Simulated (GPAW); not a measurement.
# WO3 (Pm-3m): G0W0 with GPAW, start to end, part 2 of 2

How does a plane-wave GW calculation on WO3 (Pm-3m) run from the first input to the gap?

GPAW 26.7.0; LDA and many-body steps on it, plane waves. Known limits of the many-body steps: not at the basis limit; no spin-orbit coupling; coarse k mesh.

So far. Step 2 (Ground state): The gap is indirect, with the least direct gap 1.07 eV higher. Step 3 (Empty states on the mesh, 4×4×4 mesh, 135 bands): On this mesh the gap is 0.495 eV.

### 4. Screening and self-energy, 4×4×4 mesh, 125 bands, screening to 100 eV

G0W0 replaces the xc potential by the self-energy, built once from these orbitals. Only a window of levels is corrected, while the sums run over the empty bands that the input names.

This step: G0W0 on LDA, plane waves, PAW.

File run.py:

```python
import json
import numpy as np
from gpaw.mpi import world
from gpaw.response.g0w0 import G0W0

gw = G0W0('full.gpw',
    filename='gw',
    kpts=[0, 9],
    bands=(14, 18),
    ecut=100,
    nbands=125,
    integrate_gamma='WS',
    ppa=True)
gw.calculate()
res = {mode: {k: v for k, v in r.items() if k != 'sigma_eskwn'}
       for mode, r in gw.all_results.items()}

if world.rank == 0:
    with open('result.json', 'w') as f:
        json.dump(res, f, default=lambda x: x.tolist())
```

Command:

```
$ mpirun -n 4 gpaw python run.py
```

Numbers of over 12 decimals in the logs are rounded to 6 here.

The program printed:

```text
Using integrator: PointIntegrator
FrequencyGridDescriptor(from 0.000+0.000j to 0.000+27.211j eV, 2 points)
Nonperiodic BCs:  [False False False]
Using integrator: PointIntegrator
FrequencyGridDescriptor(from 0.000+0.000j to 0.000+27.211j eV, 2 points)
Nonperiodic BCs:  [False False False]
  ___  _ _ _
 |   || | | |
 | | || | | |
 |__ ||_____|
 |___|

BZ k-points: Symmetries present (total): 48

  [... matrices ...]
64 k-points: 4 x 4 x 4 Monkhorst-Pack grid + [1/8,1/8,1/8]
10 k-points in the irreducible part of the Brillouin zone
       k-points in crystal coordinates                weights
   0:     0.00000000    0.00000000    0.00000000          1/64
   1:     0.25000000    0.00000000    0.00000000          6/64
   2:     0.25000000    0.25000000    0.00000000         12/64
   3:     0.25000000    0.25000000    0.25000000          8/64
   4:     0.50000000    0.00000000    0.00000000          3/64
   5:     0.50000000    0.25000000    0.00000000         12/64
   6:     0.50000000    0.25000000    0.25000000         12/64
   7:     0.50000000    0.50000000    0.00000000          3/64
   8:     0.50000000    0.50000000    0.25000000          6/64
   9:     0.50000000    0.50000000    0.50000000          1/64

Distributing spins, k-points and bands (1 x 2 x 4) over 4 processes
Number of blocks: 1

Quasi particle states:
k-points (IBZ indices): [0, 9]
Band range: (14, 18)
  [... matrices ...]
Computational parameters:
Plane wave cut-off: 100 eV
Number of bands: 125
Coulomb cutoff: None
Broadening: 0.1 eV

fxc modes: GW
Kernel: RPA
Using Godby-Needs plasmon-pole approximation:
  Fitting energy: i*E0, E0 = 1.000 Hartree
Summing all q:

Calculating screened Coulomb potential
No Coulomb truncation
FrequencyGridDescriptor(from 0.000+0.000j to 0.000+27.211j eV, 2 points)
Removing empty qpoint cache files...

Calculating chi0 body with:
    Ground state adapter containing:
    Number of spins: 1
    Number of kpoints: 64
    Number of irreducible kpoints: 10
    Number of completely occupied states: 16
    Number of partially occupied states: 16
    Occupied states memory: 3.375 M / cpu

    Linear response parametrization:
    q_c: [0.0, 0.0, 0.0]
    Number of frequency points: 2
    Planewave cutoff: 100.0
    Number of bands: 125
    Number of planewaves: 123
    Broadening (eta): 1e-06
    comm.size: 4
    kncomm.size: 4
    blockcomm.size: 1

    Memory estimate of potentially large arrays:
        chi0_wGG: 0.461700 M / cpu
Integrating chi0 body.

Symmetries of q_c:
    Direct symmetries (Uq -> q): 48
    Indirect symmetries (TUq -> q): 0
In total 48 allowed symmetries.

  [... matrices ...]
10 groups of equivalent kpoints. 84.375% reduction.

Integral kind: response function
Integrating chi0 head and wings.

Symmetries of q_c:
    Direct symmetries (Uq -> q): 48
    Indirect symmetries (TUq -> q): 0
In total 48 allowed symmetries.

  [... matrices ...]
10 groups of equivalent kpoints. 84.375% reduction.

Integral kind: response function wings

Calculating chi0 body with:
    Ground state adapter containing:
    Number of spins: 1
    Number of kpoints: 64
    Number of irreducible kpoints: 10
    Number of completely occupied states: 16
    Number of partially occupied states: 16
    Occupied states memory: 3.375 M / cpu

    Linear response parametrization:
[... the further q-points ...]

Results:
f:      Occupation numbers
eps:     KS-eigenvalues [eV]
vxc:     KS vxc [eV]
exx:     Exact exchange [eV]
sigma:   Self-energies [eV]
dsigma:  Self-energy derivatives
Z:       Renormalization factors
qp:      QP-energies [eV]

k-point 0 (0): (0.000, 0.000, 0.000)                GW
band       f     eps     vxc     exx   sigma  dsigma       Z      qp
                                                                   GW
  14   1.000   1.694 -21.649 -26.205   4.769  -0.330   0.752   1.854
  15   1.000   1.694 -21.649 -26.205   4.769  -0.330   0.752   1.854
  16   0.000   3.262 -20.539 -15.518  -3.548  -0.239   0.807   4.451
  17   0.000   3.262 -20.539 -15.518  -3.548  -0.239   0.807   4.450

k-point 1 (9): (0.500, 0.500, 0.500)                GW
band       f     eps     vxc     exx   sigma  dsigma       Z      qp
                                                                   GW
  14   1.000   2.767 -21.599 -26.297   5.013  -0.347   0.742   3.001
  15   1.000   2.767 -21.599 -26.297   5.012  -0.347   0.742   3.000
  16   0.000   8.201 -24.000 -16.924  -4.983  -0.345   0.744   9.757
  17   0.000   8.201 -24.000 -16.924  -4.984  -0.345   0.744   9.757
```

Run time: 47 s. Hardware: 4 MPI ranks of Arm Neoverse V1, shared host; peak memory 1.3 GiB; 3.1 min of CPU time.

This step gave:

```
G0W0 gap on the points computed              : 1.450 eV
least direct G0W0 gap on the computed points : 2.596 eV
Z at the valence top                         : 0.7423
Z at the conduction bottom                   : 0.8071
starting gap on the mesh                     : 0.4947 eV
k of the valence top                         : 0.5, 0.5, 0.5
k of the conduction bottom                   : 0, 0, 0
```

The gap on the mesh goes from 0.49 eV to 1.45 eV, a correction of +0.95 eV.

Limits: finite bands, cutoff and mesh; no spin-orbit coupling; coarse k mesh. v1 is the top filled band, c1 the lowest empty one. The levels before and after the correction (eV, zero at the valence-band top of each column):

|  | conduction bottom | valence top |
| --- | --- | --- |
| Kohn-Sham | 0.49 | 0.00 |
| G0W0 | 1.45 | 0.00 |

|  | level | energy (eV) |
| --- | --- | --- |
| Kohn-Sham | Γ v2-v1 | -1.073 |
| Kohn-Sham | Γ c1-c2 | 0.495 |
| Kohn-Sham | (0.5 0.5 0.5) v2-v1 | 0.000 |
| Kohn-Sham | (0.5 0.5 0.5) c1-c2 | 5.434 |
| G0W0 | Γ v2-v1 | -1.147 |
| G0W0 | Γ c1-c2 | 1.450 |
| G0W0 | (0.5 0.5 0.5) v2-v1 | 0.000 |
| G0W0 | (0.5 0.5 0.5) c1-c2 | 6.756 |

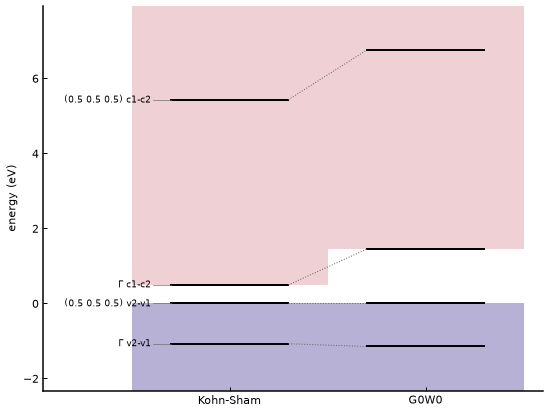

Levels before and after the correction. Shaded: valence and conduction bands.

### 5. Where the time went

Times are wall times on 4 MPI ranks of Arm Neoverse V1, shared host, good to a factor of about two.

| step | time | share | memory (GiB) |
| --- | --- | --- | --- |
| ground state | 8.5 s | 11 % | 0.7 |
| empty states on the mesh | 23 s | 30 % | 1.8 |
| screening and self-energy | 47 s | 60 % | 1.3 |

### 6. What came out

| Item | Value |
| --- | --- |
| LDA gap | 0.49 eV, indirect |
| G0W0 gap on the mesh | 1.45 eV |
| GW settings | 4×4×4 mesh, 125 bands, screening to 100 eV, Godby-Needs plasmon pole |
| known limits | not at the basis limit; no spin-orbit coupling; coarse k mesh |

**Reading.** G0W0 moves the gap on the mesh from 0.49 eV to 1.45 eV (+0.95 eV), with Z of 0.74 and 0.81 at the edges. Only 2 of the mesh's irreducible points were corrected, so a valley elsewhere could overtake. The dearest step here is «screening and self-energy». Bands and cutoff are finite, so the gap is not at the basis limit. The miss can reach some tenths of an eV and take either sign; the mesh is an error of its own. These stock PAW sets were not made for GW; the filled d or f shell of W lies in the frozen core, which bears on start and correction. In the G0W0 run levels were corrected at 2 k points alone, so a gap called «on the mesh» is the least over those, and an edge elsewhere would be missed. The 4×4×4 mesh is coarse for this cell, which bears on the long-range parts of exchange and screening. The many-body steps are scalar-relativistic: spin-orbit coupling is not in them.

[Paths, hosts, dates, memory and timing lines, banners, echoed tables and standing remarks are left out of the program output.]

[Logs are printed without paths, hosts, clocks, repeated set-up lines and the standing remarks that a program may print on its own settings, such as how far it seeks lower states.]

[Runs of the session that timed out or met a known fault of the program may be left out.]

[Hosts, paths, dates, database ids (printed as entryN), source tags and the programs' standing remarks are cut or masked in the printed files.]
